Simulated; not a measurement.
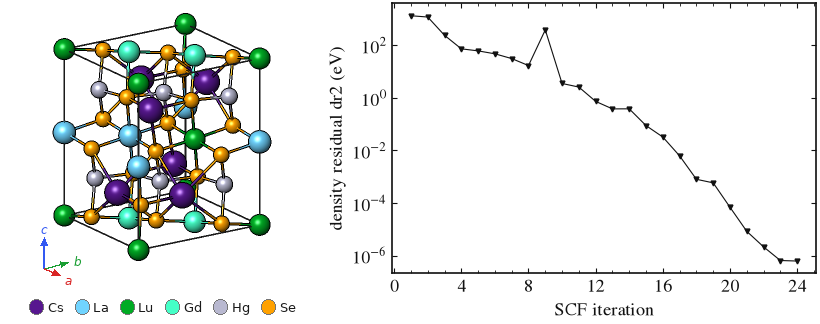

Beside the plot: the structure.

The plot shows the SCF iterations of a calculation: density residual dr2. dr2 is the charge part; the magnetisation has a residual of its own.

Program: an electronic-structure code.

```
crystal:
  lattice:
    - [-6.3931231838, -7.9214988755, 0.0]
    - [-6.3931231838, 7.9214988755, 0.0]
    - [0.0, 0.0, -11.0357828152]
  atoms:
    - { symbol: Cs, position: [0.2559097685, 0.7473878463, 0.2517405298] }
    - { symbol: Cs, position: [0.9202746895, 0.4099629111, 0.2511290526] }
    - { symbol: Cs, position: [0.5877851576, 0.0784797584, 0.248483834] }
    - { symbol: Cs, position: [0.746216776, 0.2530299693, 0.7499872935] }
    - { symbol: Cs, position: [0.412092425, 0.9234081453, 0.7490547493] }
    - { symbol: Cs, position: [0.0790313592, 0.5867278202, 0.7503916546] }
    - { symbol: La, position: [-0.000105319, -7.46192e-05, 0.499135778] }
    - { symbol: Lu, position: [0.6679278804, 0.666713067, 0.4971224558] }
    - { symbol: La, position: [0.3370652766, 0.3354078763, 0.4997076817] }
    - { symbol: Lu, position: [-0.0002172217, 3.45093e-05, 1.0001753495] }
    - { symbol: Gd, position: [0.667290551, 0.6666559258, 1.0003189248], spin: 7.0 }
    - { symbol: Gd, position: [0.3298103807, 0.3315051643, 1.002833944], spin: 7.0 }
    - { symbol: Hg, position: [0.5434235784, 0.4581952293, 0.249623929] }
    - { symbol: Hg, position: [0.212237397, 0.1232462735, 0.2501416414] }
    - { symbol: Hg, position: [0.8750299497, 0.7853658868, 0.2498195669] }
    - { symbol: Hg, position: [0.4534168856, 0.5423363332, 0.7513429559] }
    - { symbol: Hg, position: [0.1223269859, 0.2125285335, 0.7490714236] }
    - { symbol: Hg, position: [0.7915781627, 0.8756656001, 0.7483716833] }
    - { symbol: Se, position: [0.6187647268, 0.3773222442, 0.4577533572] }
    - { symbol: Se, position: [0.2895556844, 0.0482104462, 0.4547517168] }
    - { symbol: Se, position: [0.9534889081, 0.7111976372, 0.4552099031] }
    - { symbol: Se, position: [0.3793900359, 0.6236246484, 0.962651099] }
    - { symbol: Se, position: [0.0450399419, 0.2908397399, 0.9597630119] }
    - { symbol: Se, position: [0.7116890649, 0.9552458932, 0.9541333409] }
    - { symbol: Se, position: [0.379580665, 0.6217365098, 0.5408597726] }
    - { symbol: Se, position: [0.0470125985, 0.2910392684, 0.5459072804] }
    - { symbol: Se, position: [0.7121683743, 0.9551805105, 0.5445814853] }
    - { symbol: Se, position: [0.6201377851, 0.3787997744, 0.0426883886] }
    - { symbol: Se, position: [0.2905878265, 0.0463019589, 0.0452312401] }
    - { symbol: Se, position: [0.9564741806, 0.7130560588, 0.0420453243] }
    - { symbol: Se, position: [0.936425093, 0.0579130672, 0.2485160108] }
    - { symbol: Se, position: [0.6018582061, 0.7312555245, 0.248921248] }
    - { symbol: Se, position: [0.2733345903, 0.3993975525, 0.2498203832] }
    - { symbol: Se, position: [0.0617077065, 0.940230269, 0.7483920559] }
    - { symbol: Se, position: [0.7286758353, 0.6015674162, 0.7530863514] }
    - { symbol: Se, position: [0.3963205269, 0.2738145061, 0.7512271859] }
basis:
  ecutwfc: 420
kpoints:
  mp_grid: { grid: [2, 2, 2] }
hamiltonian:
  xc: pbesol
scf:
  occupations: { method: gaussian, width: 0.02 }
  lower_state_search: "off"
output:
  forces: true
  stress: true
  eigenvalues: true
  populations: true
  hubbard: { sites: [{ species: Gd, l: f }] }
  write_density: true
  write_potential: true
  elf: true
  volumetric_format: npy
magnetization:
  spin_polarized: true
relax:
  adjacent_minimum: "off"
  f_tol: 0.03
  max_steps: 45
  cell: { stress_tol: 0.2 }
```

Command:
```bash
dft run input.yaml --threads 8 --pin off --max-ram 14336MiB --backend cpu --events-out ev --progress --plain --runs-dir out
```

> How did this run end?

It was still iterating, at step 24, when the time limit ended it. The residual is still falling at the last step (down to 6 × 10⁻⁷). The program keeps the magnetisation out of the quasi-Newton mixer until iteration 12 and then restarts the mixer with it.

> Read the residual at the first and at the last step drawn.

It starts near 10³ and ends near 6 × 10⁻⁷ eV.

Timing: the PBEsol cell relaxation behind this (36 atoms in its input) was stopped at its time limit after 3.3 min of wall time on 8 threads of Arm Neoverse V2, with a peak memory of 10 GiB. The host was shared, and the program was a development build.
